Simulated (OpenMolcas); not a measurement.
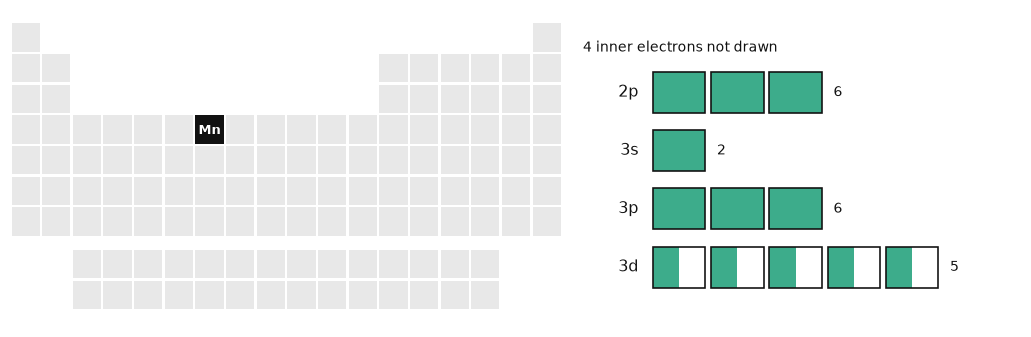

Left, the place of manganese in the periodic table; right, the outer shells of the leading configuration of the lowest level: a box for each of the 2l + 1 orbitals, shaded by the share of the shell that is filled, with the electron count at the right.

Run report: Mn²⁺, multiconfigurational calculation (part 1 of 2)

Mn²⁺, among 8 point charges of −1.6 e at 1.7 Å, cube (Oh), whose field is part of the energies. Computed at this level: state-averaged CASSCF, active space 5 electrons in the shell 3d, basis ANO-RCC-VTZP, DKH2 scalar Hamiltonian, spin-orbit coupling by RASSI with atomic mean-field integrals (OpenMolcas).

**The program's output (extracts)**
```
--- SEWARD ---
Basis set label: MN.ANO-RCC...6S5P3D2F1G.

      Electronic valence basis set:
      ------------------
      Associated Effective Charge  25.000000 au
      Associated Actual Charge     25.000000 au
      Nuclear Model: Point charge

      Shell  nPrim  nBasis  Cartesian Spherical Contaminant
         s      21       6        X
         p      15       5        X
         d      10       3                 X
         f       6       2                 X
         g       4       1                 X
                  Relativistic Douglas-Kroll-Hess integrals:
                    - DKH order of Hamiltonian: 2
                    - DKH order of Properties : 0
                  Atomic mean-field integrals
--- RASSCF ---
Wave function specifications:
      -----------------------------

      Number of closed shell electrons          18
      Number of electrons in active shells       5
      Max number of holes in RAS1 space          0
      Max nr of electrons in RAS3 space          0
      Number of inactive orbitals                9
      Number of active orbitals                  5
      Number of secondary orbitals              45
      Spin quantum number                      2.5
      State symmetry                             1
Orbital specifications:
      -----------------------

      Symmetry species                           1   2
                                                ag  au
      Frozen orbitals                            0   0
      Inactive orbitals                          3   6
      Active orbitals                            5   0
      RAS1 orbitals                              0   0
      RAS2 orbitals                              5   0
      RAS3 orbitals                              0   0
      Secondary orbitals                        22  23
      Deleted orbitals                           0   0
      Number of basis functions                 30  29
      Number of CSFs                             1
      Number of root(s) required                 1
      Iter CI   SX   CI       RASSCF       Energy    max ROT     max BLB   max BLB  Level Ln srch  Step   QN
          iter iter root      energy       change     param      element    value   shift minimum  type update
 Nr of preliminary CI iterations:   1
 ###############################################################################
 ###############################################################################
 ###                                                                         ###
 ###                                                                         ###
 ###    WARNING: Large orbital rotation.                                     ###
 ###                                                                         ###
 ###                                                                         ###
 ###############################################################################
 ###############################################################################
      Molecular orbital   6 of symmetry 1 MO space 2  weight is    0.277829
 ###############################################################################
        ...
       10   1   11    1  -164.65793029   -1.86E-05*  1.23E-03    8  16 1  3.97E-04*  0.00   0.95    QN   YES
       11   1   11    1  -164.65793132   -1.03E-06* -3.92E-04    4  17 1 -1.33E-04*  0.00   0.72    QN   YES
       12   1    7    1  -164.65793153   -2.06E-07* -2.12E-06    6  19 2  6.56E-06   0.00   1.00    QN   YES
       13   1    3    1  -164.65793153   -8.25E-11   2.18E-07    6  19 2  1.00E-06   0.00   1.15    QN   YES
      Convergence after 13 iterations
       14   1    3    1  -164.65793153   -4.55E-13   2.18E-07    6  26 2  1.78E-07   0.00   1.15    QN   YES
      Natural orbitals and occupation numbers for root  1
      sym 1:   1.000000   1.000000   1.000000   1.000000   1.000000
::    RASSCF root number  1 Total energy:  -1164.65793153
--- RASSCF ---
Wave function specifications:
      -----------------------------

      Number of closed shell electrons          18
      Number of electrons in active shells       5
      Max number of holes in RAS1 space          0
      Max nr of electrons in RAS3 space          0
      Number of inactive orbitals                9
      Number of active orbitals                  5
      Number of secondary orbitals              45
      Spin quantum number                      1.5
      State symmetry                             1
Orbital specifications:
      -----------------------

      Symmetry species                           1   2
                                                ag  au
      Frozen orbitals                            0   0
      Inactive orbitals                          3   6
      Active orbitals                            5   0
      RAS1 orbitals                              0   0
      RAS2 orbitals                              5   0
      RAS3 orbitals                              0   0
      Secondary orbitals                        22  23
      Deleted orbitals                           0   0
      Number of basis functions                 30  29
      Number of CSFs                            24
      Number of root(s) required                24
      Iter CI   SX   CI       RASSCF       Energy    max ROT     max BLB   max BLB  Level Ln srch  Step   QN
          iter iter root      energy       change     param      element    value   shift minimum  type update
 Nr of preliminary CI iterations:   1
      Total energies have been shifted. Add                -1000.00 au
        1   1    6    0  -164.48646060    0.00E+00   3.12E-02    4  12 1 -2.67E-02*  0.00   0.00    SX    NO
        2   1   13    0  -164.48708034   -6.20E-04* -5.77E-02    6  10 2 -2.71E-02*  0.00   0.00    SX    NO
        3   1   14    0  -164.48472671    2.35E-03*  1.35E-01*   6  10 2  5.13E-02*  0.00   0.00    SX    NO
        4   1   13    0  -164.46321988    2.15E-02*  1.78E-01*   6  10 2 -1.24E-01*  0.00   0.00    SX    NO
        5   1   14    0  -164.45714115    6.08E-03* -1.23E-01*   6  10 2  1.82E-01*  0.00   0.46    SX   YES
        6   1   12    0  -164.48538392   -2.82E-02*  2.18E-02    8  21 1  2.02E-02*  0.00   0.84    QN   YES
        7   1   13    0  -164.48693606   -1.55E-03* -2.28E-02    6  10 2 -2.03E-02*  0.00   1.39    QN   YES
        8   1   13    0  -164.48791800   -9.82E-04* -1.30E-02    6  10 2 -1.95E-02*  0.00   1.32    QN   YES
        9   1   13    0  -164.48820987   -2.92E-04*  4.02E-03    6  10 2 -6.88E-03*  0.00   1.00    QN   YES
       10   1   12    0  -164.48826453   -5.47E-05*  1.25E-03    6  10 2 -2.10E-03*  0.00   1.32    QN   YES
       11   1    9    0  -164.48826928   -4.75E-06*  1.63E-04    8  21 1  1.57E-04*  0.00   1.00    QN   YES
       12   1    9    0  -164.48826937   -9.11E-08*  4.53E-05    4  17 1  3.21E-05   0.00   0.91    QN   YES
       13   1    8    0  -164.48826938   -6.73E-09  -5.73E-06    3  11 1  3.97E-06   0.00   1.03    QN   YES
      Convergence after 13 iterations
       14   1    8    0  -164.48826938   -4.68E-11  -5.73E-06    8  16 1 -3.64E-07   0.00   1.03    QN   YES
      Natural orbitals and occupation numbers for root  1
      sym 1:   1.000000   1.000000   1.000000   1.000000   1.000000
      Natural orbitals and occupation numbers for root  2
      sym 1:   1.000000   1.000000   1.000000   1.000000   1.000000
      Natural orbitals and occupation numbers for root  3
      sym 1:   1.000000   1.000000   1.000000   1.000000   1.000000
::    RASSCF root number  1 Total energy:  -1164.55832618
::    RASSCF root number  2 Total energy:  -1164.55832618
::    RASSCF root number  3 Total energy:  -1164.55677692
::    RASSCF root number  4 Total energy:  -1164.54856853
::    RASSCF root number  5 Total energy:  -1164.54856853
::    RASSCF root number  6 Total energy:  -1164.54856853
::    RASSCF root number  7 Total energy:  -1164.52888525
::    RASSCF root number  8 Total energy:  -1164.52888525
::    RASSCF root number  9 Total energy:  -1164.52888525
::    RASSCF root number 10 Total energy:  -1164.51449484
::    RASSCF root number 11 Total energy:  -1164.50254594
::    RASSCF root number 12 Total energy:  -1164.50254594
::    RASSCF root number 13 Total energy:  -1164.49870810
::    RASSCF root number 14 Total energy:  -1164.49870810
::    RASSCF root number 15 Total energy:  -1164.49870810
::    RASSCF root number 16 Total energy:  -1164.45314443
::    RASSCF root number 17 Total energy:  -1164.45314443
::    RASSCF root number 18 Total energy:  -1164.45314443
::    RASSCF root number 19 Total energy:  -1164.41166334
::    RASSCF root number 20 Total energy:  -1164.41166334
::    RASSCF root number 21 Total energy:  -1164.41166334
::    RASSCF root number 22 Total energy:  -1164.40084669
::    RASSCF root number 23 Total energy:  -1164.40084669
::    RASSCF root number 24 Total energy:  -1164.40084669
--- RASSCF ---
Wave function specifications:
      -----------------------------

      Number of closed shell electrons          18
      Number of electrons in active shells       5
      Max number of holes in RAS1 space          0
      Max nr of electrons in RAS3 space          0
      Number of inactive orbitals                9
      Number of active orbitals                  5
      Number of secondary orbitals              45
      Spin quantum number                      0.5
      State symmetry                             1
Orbital specifications:
      -----------------------

      Symmetry species                           1   2
                                                ag  au
      Frozen orbitals                            0   0
      Inactive orbitals                          3   6
      Active orbitals                            5   0
      RAS1 orbitals                              0   0
      RAS2 orbitals                              5   0
      RAS3 orbitals                              0   0
      Secondary orbitals                        22  23
      Deleted orbitals                           0   0
      Number of basis functions                 30  29
      Number of CSFs                            75
      Number of root(s) required                75
      Iter CI   SX   CI       RASSCF       Energy    max ROT     max BLB   max BLB  Level Ln srch  Step   QN
          iter iter root      energy       change     param      element    value   shift minimum  type update
 Nr of preliminary CI iterations:   1
      Total energies have been shifted. Add                -1000.00 au
        1   1   12    0  -164.38755371    0.00E+00   1.99E-02    7  15 1 -1.56E-02*  0.00   0.00    SX    NO
        2   1   17    0  -164.38755766   -3.96E-06* -3.59E-02    6  10 2 -2.06E-02*  0.00   0.00    SX    NO
        3   1   22    0  -164.38526692    2.29E-03* -1.01E-01*   6  10 2  4.38E-02*  0.00   0.00    SX    NO
        4   1   16    0  -164.35927224    2.60E-02* -1.40E-01*   6  10 2 -1.25E-01*  0.00   0.00    SX    NO
        5   1   22    0  -164.35083484    8.44E-03*  9.63E-02    6  10 2  1.95E-01*  0.00   0.46    SX   YES
        6   1   16    0  -164.38468235   -3.38E-02* -1.66E-02    6  19 1  1.70E-02*  0.00   0.85    QN   YES
        7   1   16    0  -164.38647314   -1.79E-03* -1.09E-02    6  10 2 -2.46E-02*  0.00   1.14    QN   YES
        8   1   16    0  -164.38736091   -8.88E-04*  1.78E-02    6  10 2 -2.63E-02*  0.00   1.93    QN   YES
        9   1   16    0  -164.38807147   -7.11E-04* -4.72E-03    6  10 2 -1.08E-02*  0.00   0.88    QN   YES
       10   1   16    0  -164.38819421   -1.23E-04*  1.88E-03    6  10 2 -6.15E-03*  0.00   1.41    QN   YES
       11   1   12    0  -164.38822476   -3.05E-05* -1.72E-04    6  13 2 -3.35E-04*  0.00   0.99    QN   YES
       12   1   11    0  -164.38822504   -2.86E-07*  2.45E-05    4  19 2  4.25E-05   0.00   1.14    QN   YES
       13   1    8    0  -164.38822505   -6.73E-09   1.35E-06    3  11 1  3.53E-06   0.00   1.02    QN   YES
      Convergence after 13 iterations
       14   1    8    0  -164.38822505   -1.09E-11   1.35E-06    3  11 1  5.30E-07   0.00   1.02    QN   YES
      Natural orbitals and occupation numbers for root  1
      sym 1:   0.998370   0.998370   1.002445   0.998370   1.002445
      Natural orbitals and occupation numbers for root  2
      sym 1:   1.005927   0.084218   1.914502   0.998853   0.996500
      Natural orbitals and occupation numbers for root  3
      sym 1:   0.091914   0.991383   1.018519   0.991076   1.907108
::    RASSCF root number  1 Total energy:  -1164.50465390
::    RASSCF root number  2 Total energy:  -1164.49991851
::    RASSCF root number  3 Total energy:  -1164.49991851
::    RASSCF root number  4 Total energy:  -1164.49991851
::    RASSCF root number  5 Total energy:  -1164.48211979
::    RASSCF root number  6 Total energy:  -1164.47979099
::    RASSCF root number  7 Total energy:  -1164.47979099
::    RASSCF root number  8 Total energy:  -1164.47979099
::    RASSCF root number  9 Total energy:  -1164.47727322
::    RASSCF root number 10 Total energy:  -1164.47727322
::    RASSCF root number 11 Total energy:  -1164.47727322
::    RASSCF root number 12 Total energy:  -1164.47597297
::    RASSCF root number 13 Total energy:  -1164.47597297
::    RASSCF root number 14 Total energy:  -1164.46370582
::    RASSCF root number 15 Total energy:  -1164.46370582
::    RASSCF root number 16 Total energy:  -1164.46370582
::    RASSCF root number 17 Total energy:  -1164.45987206
::    RASSCF root number 18 Total energy:  -1164.45987206
::    RASSCF root number 19 Total energy:  -1164.45731511
::    RASSCF root number 20 Total energy:  -1164.45731511
::    RASSCF root number 21 Total energy:  -1164.45731511
::    RASSCF root number 22 Total energy:  -1164.44924388
::    RASSCF root number 23 Total energy:  -1164.44924388
::    RASSCF root number 24 Total energy:  -1164.44924388
::    RASSCF root number 25 Total energy:  -1164.44564378
::    RASSCF root number 26 Total energy:  -1164.44483265
::    RASSCF root number 27 Total energy:  -1164.44483265
::    RASSCF root number 28 Total energy:  -1164.43862032
::    RASSCF root number 29 Total energy:  -1164.43862032
::    RASSCF root number 30 Total energy:  -1164.43862032
```

(Continued in part 2.) Outcome of the run: converged.

The OpenMolcas run behind this needed 29 s of wall time on one thread (processor not recorded). Launch command: `OMP_NUM_THREADS=1 MOLCAS_MEM=1689 MOLCAS_PROJECT=a pymolcas a.inp > a.log`.
